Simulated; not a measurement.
# SrAlGeH: how the Seebeck coefficient falls with doping

SrAlGeH (space group P3m1, No. 156); a = 4.190 Å and c = 4.757 Å. Bands from the unnamed code (LDA, 18 × 18 × 12 k-points) were interpolated to a fine mesh. The Boltzmann equation is solved for rigid bands with a constant relaxation time τ. The cell was relaxed with the same functional.

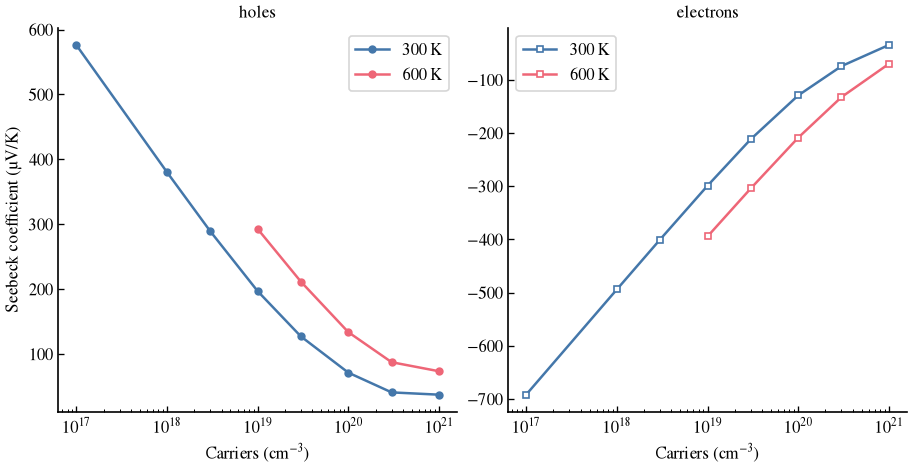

At 300 K and 10²⁰ carriers per cm³, S is 71 µV/K for holes and −130 µV/K for electrons. The larger value goes with the band edge that holds more states: the density-of-states masses at 300 K are 0.40 m_e for holes and 0.99 m_e for electrons, all valleys counted. From 10²⁰ to 10²¹ cm⁻³ |S| of holes falls by only 34 µV/K; at the heavier doping the Fermi level lies 0.50 eV inside the band. At every doping shown |S| is larger at 600 K than at 300 K. Hot, lightly doped points are missing where electrons and holes conduct together: their S depends on the gap, and LDA tends to make it too small. Spin–orbit coupling is left out; it would split the bands at the edges, which can change the curves for holes most. The structure is taken as given: this run doesn't tell whether it is the form that the compound takes at room conditions.

Values given without a source come from calculations.

Wall times in the study that this comes from, which may hold more runs than are used here (unnamed code, LDA, SrAlGeH, 4 atoms, cutoff 420 eV), all on 2 threads of Intel Xeon Platinum 8488C (Sapphire Rapids), shared host:

| run | k-mesh | dense mesh | runs | wall time |
| --- | --- | --- | --- | --- |
| SCF | 6×6×4 | – | 1 | 2.3 s |
| cell relaxation | 9×9×6 | – | 1 | 29 s |
| cell relaxation | 12×12×8 | – | 2 | 13 to 25 s each |
| SCF | 12×12×8 | – | 1 | 9.3 s |
| SCF, dense-mesh levels and bands, from a saved state | 12×12×8 | 18×18×12 | 1 | 22 s |
| SCF and states at listed k-points, from a saved state | 12×12×8 | – | 3 | 6.7 to 14 s each |
